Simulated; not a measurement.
# NaH: a jump into a vacancy on the H sites, part 4 of 4

Aim: for NaH, find the energy that an atom of H needs to jump into a neighbouring vacancy.

DFT PBE, scalar-relativistic, plane waves, PAW. Earlier steps stand in the parts before.

**7. Half-way on the straight line, unrelaxed**

input.yaml reads:

```yaml
crystal:
  lattice:
    - [-4.832080635, -4.832080635, 0.0]
    - [0.0, -4.832080635, 4.832080635]
    - [-4.832080635, 0.0, 4.832080635]
  atoms:
    - { symbol: Na, position: [0.4999999745, 0.5154256788, -0.0154256788] }
    - { symbol: Na, position: [2.55e-08, 0.5154256788, -0.0154256788] }
    - { symbol: Na, position: [0.5077128266, -0.0077128266, -0.0077128266] }
    - { symbol: Na, position: [0.0077128521, -0.0077128521, -0.0077128521] }
    - { symbol: Na, position: [0.4922871479, 0.5077128521, 0.5077128521] }
    - { symbol: Na, position: [-0.0077128266, 0.5077128266, 0.5077128266] }
    - { symbol: Na, position: [0.4999999745, -0.0154256788, 0.5154256788] }
    - { symbol: Na, position: [2.55e-08, -0.0154256788, 0.5154256788] }
    - { symbol: H, position: [0.0, 0.25, 0.25] }
    - { symbol: H, position: [0.75, 0.75, 0.25] }
    - { symbol: H, position: [0.25, 0.75, 0.25] }
    - { symbol: H, position: [0.75, 0.25, 0.75] }
    - { symbol: H, position: [0.25, 0.25, 0.75] }
    - { symbol: H, position: [0.75, 0.75, 0.75] }
    - { symbol: H, position: [0.25, 0.75, 0.75] }
total_charge: 1
basis:
  ecutwfc: 420
kpoints:
  mp_grid: { grid: [4, 4, 4] }
hamiltonian:
  xc: pbe
scf:
  occupations: { method: gaussian, width: 0.05 }
output:
  forces: true
  stress: true
  eigenvalues: true
  write_density: true
  write_potential: true
  elf: true
  volumetric_format: npy
```

On the command line:

```sh
$ dft run input.yaml --threads 4 --pin off --max-ram 9216MiB --backend cpu --events-out ev --progress --plain --runs-dir out
```

The log of the run:

```text
Warning: RAYON_NUM_THREADS=4 ignored (pool sized by the plan → 4); use --threads N
Engine: dft, x86_64-unknown-linux-gnu
Pseudopotentials: kind: paw
Pseudopotential: Na, paw, valence charge 9, recommended cutoff 420 eV (normal), Na.paw
Pseudopotential: H, paw, valence charge 1, recommended cutoff 420 eV (normal), H.paw
Functional definition: PBE
  parameter kappa = 0.804
  parameter beta = 0.06672455060314922
  exchange = pbe_x(kappa = kappa, mu = beta*pi^2/3)
  correlation = pbe_c(beta = beta)
Crystal: 15 atoms, lattice volume = 225.649 Å³
Basis set: ecut = 420 eV, 4477 PW (Γ), exchange–correlation on 96×96×96 points (8 copies of the dense FFT grid, shifted against one another)
Bands: 54, of which v1, the nominal top of the filled ones, is band 39 counted from 1 (38 counted from 0)
Symmetry: 8 space group operations
Space group: Immm (ITA 71), of the structure as read, at distance tolerance 6.1e-5 Å
k-points: 18 of 64
Non-local potential: Na, projectors of the file, l = 0: 3, l = 1: 2, l = 2: 1
Non-local potential: H, projectors of the file, l = 0: 2, l = 1: 1
PAW form: soft (Blöchl's): semilocal exchange-correlation on the pseudo side does not see the compensation charge
PAW one-centre angular grid: Na, 110 points (default); XC on 64 Gauss nodes
PAW one-centre angular grid: H, 110 points (default); XC on 64 Gauss nodes
Initial density: superposition of atomic densities (neutral atoms scaled as one to the charged cell's electrons: chi_scale 0, normalization atom), corrected by the library's trained network
Initial wavefunctions: pseudopotential atomic-orbital guess
Functional: x = pbe(κ = 0.804, μ = 0.2195149727645171), c = pbe(β = 0.06672455060314922)
SCF iter   1: F=—  HF=-12007.703785 eV  |F-HF|=—  |Δ(HF+E_count)|=         —  Δρ=3.07e-2  dr2=1.68e0  ethr=1.77e-3  ⟨swp⟩=6.6  Hψ=3913  notcnv=0  defer=55
preconditioner: auto → Resta (q_TF=auto, 2.286 Å⁻¹)  ε∞=2.5  [insulator: Δε(μ)=2.157 eV  Ē_g=7.569 eV  σ=0.050 eV  W_gap=1.00  n_scr=58 (ndim 8)  ℏωp=9.2 eV  f_vac=0.000  D(μ)=0.00/eV (n_scr^D=0)  ε∞_Penn≈2.5]
SCF iter   2: F=—  HF=-12006.970720 eV  |F-HF|=—  |Δ(HF+E_count)|=   7.33e-1  Δρ=9.64e-3  dr2=3.24e-1  ethr=1.77e-3  ⟨swp⟩=2.0  Hψ=1829  notcnv=0  defer=131
SCF iter   3: F=—  HF=-12006.850338 eV  |F-HF|=—  |Δ(HF+E_count)|=   1.20e-1  Δρ=2.89e-3  dr2=4.43e-2  ethr=4.16e-4  ⟨swp⟩=3.0  Hψ=1533  notcnv=0  defer=133
SCF iter   4: F=—  HF=-12006.844959 eV  |F-HF|=—  |Δ(HF+E_count)|=   5.38e-3  Δρ=6.36e-4  dr2=1.44e-3  ethr=5.69e-5  ⟨swp⟩=2.1  Hψ=1508  notcnv=0  defer=133
SCF iter   5: F=—  HF=-12006.846002 eV  |F-HF|=—  |Δ(HF+E_count)|=   1.04e-3  Δρ=1.22e-4  dr2=6.54e-5  ethr=1.85e-6  ⟨swp⟩=2.0  Hψ=1457  notcnv=0  defer=133
SCF iter   6: F=—  HF=-12006.845964 eV  |F-HF|=—  |Δ(HF+E_count)|=   3.74e-5  Δρ=4.80e-5  dr2=3.51e-6  ethr=8.38e-8  ⟨swp⟩=2.0  Hψ=1523  notcnv=0  defer=133
SCF iter   7: F=—  HF=-12006.845966 eV  |F-HF|=—  |Δ(HF+E_count)|=   1.55e-6  Δρ=1.37e-5  dr2=2.69e-7  ethr=4.50e-9  ⟨swp⟩=2.0  Hψ=1541  notcnv=0  defer=133
SCF iter   8: F=-12006.845966 eV  HF=-12006.845966 eV  |F-HF|=2.65e-8  |Δ(HF+E_count)|=   9.00e-8  Δρ=3.07e-6  dr2=1.89e-8  ethr=1.28e-10  ⟨swp⟩=16.2  Hψ=7777  notcnv=0
SCF 1 converged in 8 iterations: F = -12006.845966 eV  dr2 = 1.89e-8
SCF converged after 8 iterations
Free energy (F): -12006.845966 eV
Harris-Foulkes:  -12006.845966 eV  (|F-HF|=2.65e-8)
Internal energy: -12006.845966 eV  (E = F + TS)
E sigma→0 (E₀):  -12006.845966 eV
Fermi energy:    2.421446 eV
--- Per-component energies (eV) ---
  E_band       = -1808.369773
  E_kinetic    = 1055.947279
  E_local      = -10750.898452  (includes V_loc(G=0)·N_el)
  E_nonlocal   = 930.384509
  E_hartree    = 3877.283435
  E_xc         = -370.471627
  E_vxc        = -476.381737  (∫ρ·V_xc dr)
  E_paw        = -2107.965774  (= ΣΔE_a)
  E_vpaw       = -321.981186  (= ΣTr[D̂ρ^β])
  E_aug_tail   = -0.006963  (compensation charges beyond the density's cutoff)
  E_ewald      = -4641.118373
  E_smearing   = -0.000000  (= −TS)
  E_closure    = 0.000000  (closes the sum)
  E_deformation_potential = 9.165031  (in the stress; not in F)
  Σ components = -12006.845966   (vs F -12006.845966, Δ=0.00e0)
--- Forces (eV/Å), atoms counted from 1 ---
  atom   1  Na     0.22053508    -0.22053508     0.00000000
  atom   2  Na     0.70509982    -0.70509982     0.00000000
  atom   3  Na     0.11764772     0.11764772     0.02958148
  atom   4  Na    -0.11764772    -0.11764772     0.02958148
  atom   5  Na    -0.11764772    -0.11764772    -0.02958148
  atom   6  Na     0.11764772     0.11764772    -0.02958148
  atom   7  Na    -0.22053508     0.22053508     0.00000000
  atom   8  Na    -0.70509982     0.70509982     0.00000000
  atom   9  H      0.00000000     0.00000000     0.00000000
  atom  10  H      0.16318056    -0.16318056     0.38845599
  atom  11  H     -0.16318056     0.16318056    -0.38845599
  atom  12  H     -0.16318056     0.16318056     0.38845599
  atom  13  H      0.16318056    -0.16318056    -0.38845599
  atom  14  H      0.03258783     0.03258783     0.00000000
  atom  15  H     -0.03258783    -0.03258783     0.00000000
  max |Σ_I F_I| component: 2.22e-16 eV/Å
--- Stress (GPa, compression-positive) ---
        4.701595      -2.110548       0.000000
       -2.110548       4.701595       0.000000
        0.000000       0.000000       3.476229
  P = ⅓ Tr σ = 4.2931 GPa (42.931 kbar)
--- Band table (eV; the first three rows and the last of 18) ---
  k-point 0: bands = ["-49.8666", "-49.8637", "-49.2329", "-49.2306", "-49.2306", "-49.2285", "-48.7996", "-48.7962", "-21.8548", "-21.8079", "-21.7999", "-21.7993", "-21.7482", "-21.7408", "-21.1952", "-21.1928", "-21.1914", "-21.1846", "-21.1738", "-21.1654", "-21.1654", "-21.1567", "-21.1241", "-21.1195", "-21.1164", "-21.1111", "-20.7726", "-20.7662", "-20.7458", "-20.7249", "-20.7206", "-20.6749", "-2.4506", "0.1755", "0.1778", "0.2244", "0.2277", "0.8564", "0.9443", "4.3582", "4.8135", "4.8336", "4.8620", "5.3963", "5.4195", "5.6984", "5.7440", "9.3968", "10.8718", "11.0748", "11.3218", "11.5729", "11.6322", "11.6795"]
  k-point 1: bands = ["-49.8663", "-49.8639", "-49.2325", "-49.2310", "-49.2303", "-49.2288", "-48.7993", "-48.7966", "-21.8489", "-21.8069", "-21.8048", "-21.8003", "-21.7470", "-21.7411", "-21.1952", "-21.1933", "-21.1904", "-21.1855", "-21.1666", "-21.1637", "-21.1586", "-21.1575", "-21.1314", "-21.1262", "-21.1155", "-21.1118", "-20.7724", "-20.7670", "-20.7364", "-20.7252", "-20.7216", "-20.6852", "-2.1956", "-0.3953", "0.1155", "0.2002", "0.2977", "0.5817", "1.0329", "4.1446", "4.5160", "5.2594", "5.4579", "5.6653", "5.9974", "6.4074", "6.8395", "8.8419", "9.3041", "9.4239", "10.1020", "10.3546", "10.6585", "11.4458"]
  k-point 2: bands = ["-49.8661", "-49.8642", "-49.2317", "-49.2317", "-49.2296", "-49.2295", "-48.7988", "-48.7970", "-21.8408", "-21.8126", "-21.8058", "-21.8010", "-21.7453", "-21.7417", "-21.1952", "-21.1938", "-21.1886", "-21.1873", "-21.1603", "-21.1602", "-21.1489", "-21.1489", "-21.1425", "-21.1423", "-21.1138", "-21.1135", "-20.7722", "-20.7680", "-20.7255", "-20.7230", "-20.7184", "-20.7040", "-1.6425", "-1.2168", "0.1506", "0.1738", "0.2880", "0.4138", "1.0078", "4.2267", "4.2431", "6.0263", "6.1445", "6.1504", "6.2988", "7.1585", "8.3078", "8.3772", "8.6862", "8.7582", "8.9615", "9.1592", "9.5322", "9.9630"]
  k-point 17: bands = ["-49.8661", "-49.8642", "-49.2307", "-49.2306", "-49.2306", "-49.2306", "-48.7988", "-48.7970", "-21.8408", "-21.8126", "-21.8053", "-21.8005", "-21.7453", "-21.7417", "-21.1920", "-21.1913", "-21.1911", "-21.1896", "-21.1467", "-21.1464", "-21.1454", "-21.1450", "-21.1380", "-21.1375", "-21.1367", "-21.1361", "-20.7728", "-20.7686", "-20.7254", "-20.7228", "-20.7185", "-20.7040", "-1.0532", "-1.0192", "-0.8329", "-0.4439", "0.5490", "0.5932", "1.0256", "3.5950", "5.9388", "6.6200", "6.6674", "6.7900", "6.8060", "7.3598", "7.4609", "7.4784", "7.9159", "7.9632", "9.1954", "10.1493", "10.2367", "10.3110"]
```

Wall time 3.7 s (4 threads of Intel Xeon Platinum 8375C at 2.90GHz (Ice Lake), shared host); peak memory 0.71 GiB.

The maps below are laid out on this run's own conventional cell (a, b, c = 6.834, 6.834, 9.664 Å).

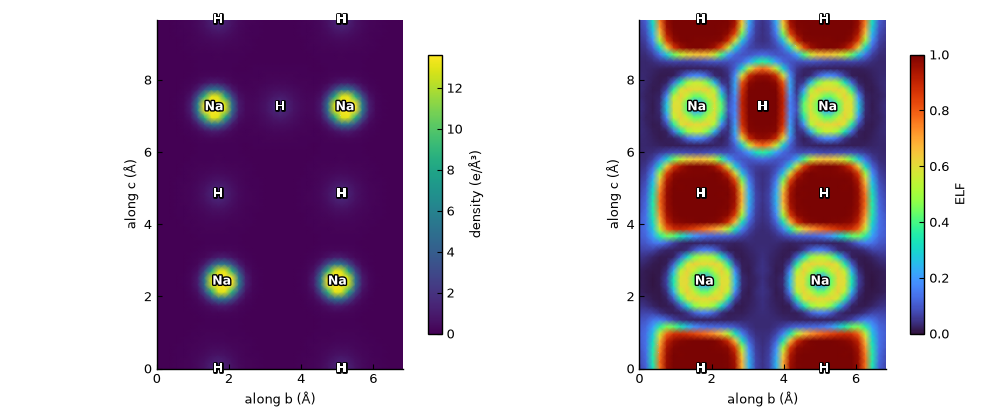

Density (left) and ELF (right) in a lattice plane of the grid's cell (edges 6.83 and 9.66 Å, at 0.250 of the third edge), which holds Na and H. Only atoms in the plane are labelled; the density scale stops at 13.62 e/Å³. Both are smooth fields of the valence electrons: close to the nuclei they are not physical.

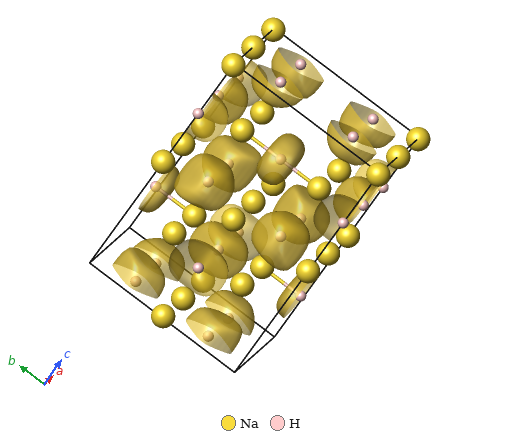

Surface of ELF = 0.85, drawn in one cell.

Maxima of ELF outside the ion cores: 1.00 at H.

**8. The nudged elastic band**

The two relaxed ends go in as crystal.atoms and final_atoms; 7 inner images and the ends make 9 in all. The order of the saddle is not checked (order_check: false).

input.yaml reads:

```yaml
crystal:
  lattice:
    - [-4.832080635, -4.832080635, 0.0]
    - [0.0, -4.832080635, 4.832080635]
    - [-4.832080635, 0.0, 4.832080635]
  atoms:
    - { symbol: Na, position: [0.4845742957, 0.5154257043, -0.0154257043] }
    - { symbol: Na, position: [0.0154257043, 0.5154257043, -0.0154257043] }
    - { symbol: Na, position: [0.5, 0.0, 0.0] }
    - { symbol: Na, position: [0.0154257043, -0.0154257043, -0.0154257043] }
    - { symbol: Na, position: [0.4845742957, 0.5154257043, 0.5154257043] }
    - { symbol: Na, position: [0.0, 0.5, 0.5] }
    - { symbol: Na, position: [0.4845742957, -0.0154257043, 0.5154257043] }
    - { symbol: Na, position: [0.0154257043, -0.0154257043, 0.5154257043] }
    - { symbol: H, position: [0.25, 0.25, 0.25] }
    - { symbol: H, position: [0.75, 0.75, 0.25] }
    - { symbol: H, position: [0.25, 0.75, 0.25] }
    - { symbol: H, position: [0.75, 0.25, 0.75] }
    - { symbol: H, position: [0.25, 0.25, 0.75] }
    - { symbol: H, position: [0.75, 0.75, 0.75] }
    - { symbol: H, position: [0.25, 0.75, 0.75] }
total_charge: 1
basis:
  ecutwfc: 420
kpoints:
  mp_grid: { grid: [4, 4, 4] }
hamiltonian:
  xc: pbe
scf:
  occupations: { method: gaussian, width: 0.05 }
output:
  forces: true
neb:
  images: 7
  f_tol: 0.05
  max_iterations: 60
  order_check: false
  final_atoms:
    - { symbol: Na, position: [0.5154256533, 0.5154256533, -0.0154256533] }
    - { symbol: Na, position: [-0.0154256533, 0.5154256533, -0.0154256533] }
    - { symbol: Na, position: [0.5154256533, -0.0154256533, -0.0154256533] }
    - { symbol: Na, position: [0.0, 0.0, 0.0] }
    - { symbol: Na, position: [0.5, 0.5, 0.5] }
    - { symbol: Na, position: [-0.0154256533, 0.5154256533, 0.5154256533] }
    - { symbol: Na, position: [0.5154256533, -0.0154256533, 0.5154256533] }
    - { symbol: Na, position: [-0.0154256533, -0.0154256533, 0.5154256533] }
    - { symbol: H, position: [-0.25, 0.25, 0.25] }
    - { symbol: H, position: [0.75, 0.75, 0.25] }
    - { symbol: H, position: [0.25, 0.75, 0.25] }
    - { symbol: H, position: [0.75, 0.25, 0.75] }
    - { symbol: H, position: [0.25, 0.25, 0.75] }
    - { symbol: H, position: [0.75, 0.75, 0.75] }
    - { symbol: H, position: [0.25, 0.75, 0.75] }
  climbing: immediate
```

On the command line:

```sh
$ dft run input.yaml --threads 4 --pin off --max-ram 9216MiB --backend cpu --events-out ev --progress --plain --runs-dir out
```

The log of the run, cut to the lines that bear on the results:

```text
Warning: neb: disabling space-group detection — the band's intermediate images generally break the endpoint symmetry, so no spatial operation reduces the k-mesh or symmetrises the density, except that a semilocal band can use its path's symmetry ahead of convergence; time reversal is [...]
Warning: RAYON_NUM_THREADS=4 ignored (pool sized by the plan → 4); use --threads N
[...]
[... 4 set-up lines as earlier in the session ...]
[...]
NSCF: frozen V_eff on 36 k-points
NEB image 8
[...]
NSCF: frozen V_eff on 36 k-points
NEB end point (image 0): max|allowed force component| = 1.453e-3 eV/Å (the criterion of neb.relax_end_points is 1.000e-2)
NEB end point (image 8): max|allowed force component| = 1.455e-3 eV/Å (the criterion of neb.relax_end_points is 1.000e-2)
NEB image 1
[...]
NEB image 2
[...]
NEB image 3
[...]
NEB image 4
[...]
NEB image 5
[...]
SCF iter   8: F=-12006.996366 eV  HF=-12006.996366 eV  |F-HF|=3.09e-8  |Δ(HF+E_count)|=   1.46e-7  Δρ=3.70e-6  dr2=2.88e-8  ethr=1.28e-10  ⟨swp⟩=4.0  Hψ=5174  notcnv=0
[...]
NEB image 6
```

**9. The output, continued: band between the two ends**

The log, continued, cut to the lines that bear on the results:

```text
SCF iter   1: F=—  HF=-12008.193646 eV  |F-HF|=—  |Δ(HF+E_count)|=         —  Δρ=3.08e-2  dr2=1.74e0  ethr=1.77e-3  ⟨swp⟩=6.3  Hψ=7588  notcnv=0  defer=123
[...]
NEB image 7
[...]
NEB iter   1: max|band force component| = 7.051e-1 eV/Å  barrier→ = 0.8660 eV  barrier← = 0.8660 eV  CI = image 4  Δτ_max = 0.2000 Å  (72 SCF iters)
[...]
NEB iter   2: max|band force component| = 5.274e-1 eV/Å  barrier→ = 0.5873 eV  barrier← = 0.5873 eV  CI = image 4  Δτ_max = 0.1647 Å  (49 SCF iters)
NEB image 1
[...]
NEB image 2
[...]
SCF iter   5: F=—  HF=-12007.523344 eV  |F-HF|=—  |Δ(HF+E_count)|=   2.84e-5  Δρ=2.48e-5  dr2=2.48e-6  ethr=2.39e-8  ⟨swp⟩=2.0  Hψ=3056  notcnv=0  defer=1
```

**10. More of the same log: band between the two ends**

Output, continued, cut to the lines that bear on the results:

```text
SCF iter   6: F=—  HF=-12007.523348 eV  |F-HF|=—  |Δ(HF+E_count)|=   3.78e-6  Δρ=6.92e-6  dr2=2.29e-7  ethr=3.18e-9  ⟨swp⟩=2.0  Hψ=3051  notcnv=0  defer=1
[...]
NEB image 3
[...]
NEB image 4
[...]
NEB image 5
[...]
NEB image 6
[...]
NEB image 7
[...]
NEB iter   3: max|band force component| = 9.900e-2 eV/Å  barrier→ = 0.4001 eV  barrier← = 0.4001 eV  CI = image 4  Δτ_max = 0.0317 Å  (48 SCF iters)
[...]
    - { symbol: H, position: [0.27286888969728873, 0.7086767286749921, 0.24558549071678082] }
    - { symbol: H, position: [0.7271311122331824, 0.25441450766362417, 0.7913232658828717] }
    - { symbol: H, position: [0.27286888538765597, 0.24558549321629425, 0.7086767341413611] }
    - { symbol: H, position: [0.7490859023208761, 0.7500000021656917, 0.7500000016477816] }
    - { symbol: H, position: [0.2509140958886955, 0.7500000022834831, 0.7500000009627735] }
```

Run time: 2.9 min. Hardware: 4 threads of Intel Xeon Platinum 8375C at 2.90GHz (Ice Lake), shared host; peak memory 2 GiB.

**11. Images and energies**

How the band settled:

| iteration | largest band force (eV/Å) | highest image (eV) |
| --- | --- | --- |
| 1 | 0.705 | 0.866 |
| 2 | 0.527 | 0.587 |
| 3 | 0.099 | 0.400 |
| 4 | 0.036 | 0.390 |
| 5 | 0.036 | 0.388 |

The final band; the path length counts the moves of all atoms, and energies start from image 0:

| image | path (Å) | energy (eV) | atom 9: x, y, z (Å) |
| --- | --- | --- | --- |
| 0 | 0.000 | 0.000 | -2.42, -2.42, 2.42 |
| 1 | 0.462 | 0.053 | -2.14, -2.14, 2.42 |
| 2 | 0.924 | 0.180 | -1.84, -1.84, 2.42 |
| 3 | 1.385 | 0.322 | -1.53, -1.53, 2.42 |
| 4 | 1.849 | 0.388 | -1.21, -1.21, 2.42 |
| 5 | 2.313 | 0.322 | -0.89, -0.89, 2.42 |
| 6 | 2.775 | 0.180 | -0.57, -0.57, 2.42 |
| 7 | 3.237 | 0.053 | -0.28, -0.28, 2.42 |
| 8 | 3.698 | 0.000 | 0.00, 0.00, 2.42 |

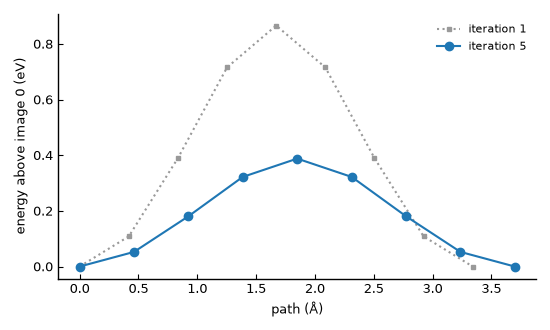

Energy along the first and the last band; lines join the images.

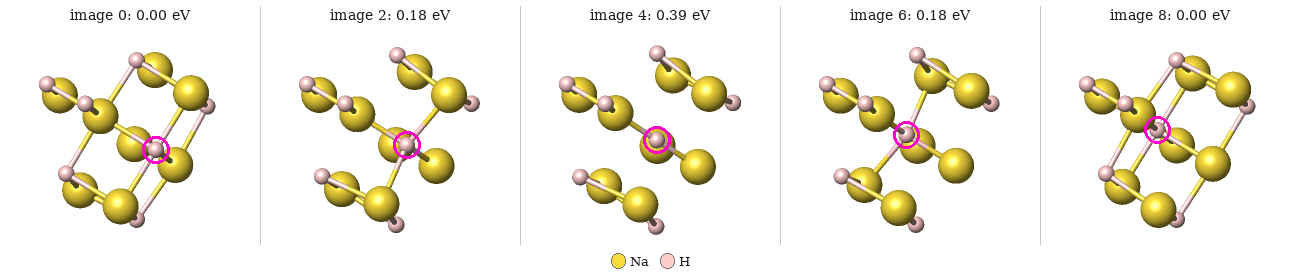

Images of the last band. Atom 9 is ringed. Each atom of the cell is drawn once, at one copy chosen for all pictures, so bonds across the cell's faces may be missing.

The highest image, positions (Å) and true forces (eV/Å):

```xyz
15
Lattice="-4.832 -4.832 0.000 0.000 -4.832 4.832 -4.832 0.000 4.832" Properties=species:S:1:pos:R:3:forces:R:3 pbc="T T T" image=4
Na   -2.281   -4.967    2.416    0.011   -0.011    0.000
Na    0.206   -2.622    2.416   -0.006    0.006    0.000
Na   -2.347   -2.347    0.054   -0.002   -0.002    0.006
Na   -0.069   -0.069    0.054    0.002    0.002    0.006
Na   -4.902   -4.902    4.778    0.002    0.002   -0.006
Na   -2.347   -2.347    4.778   -0.002   -0.002   -0.006
Na   -4.967   -2.281    2.416   -0.011    0.011    0.000
Na   -2.622    0.206    2.416    0.006   -0.006    0.000
H    -1.208   -1.208    2.416    0.000    0.000    0.000
H    -4.743   -7.337    5.053    0.002   -0.002   -0.010
H    -2.505   -4.743    4.611   -0.002    0.002    0.010
H    -7.337   -4.743    5.053   -0.002    0.002   -0.010
H    -4.743   -2.505    4.611    0.002   -0.002    0.010
H    -7.244   -7.244    7.248    0.004    0.004    0.000
H    -4.836   -4.836    7.248   -0.004   -0.004    0.000
```

**12. Summary of results**

The summary covers parts 1 to 4.

```
                                                       quantity                                                        value
                       half-way point above the relaxed vacancy                                                      0.39 eV
                              straight-line midpoint, unrelaxed                                                      0.87 eV
                              highest image above the first end                                                     0.388 eV
                                           above the second end                                                     0.388 eV
                                     second end above the first                                                     0.000 eV
                                                     iterations                                                            5
step 6, run with mp_grid.shift [0.5, 0.5, 0.5] (against step 5)  0.0 meV/atom; the gap on the mesh goes from 2.70 to 2.77 eV
```

What this shows: The half-way point lies 0.39 eV above the relaxed vacancy, with the atom 0.00 Å off the straight line; that is the barrier if the point is a first-order saddle. The barrier reads 0.39 eV, 15 times kT at 300 K. Both ends have the same energy, as equivalent structures must. That the top is a first-order saddle was not checked. A cell of 15 atoms lets the vacancy feel its images, and no correction for its charge of +1 is applied.
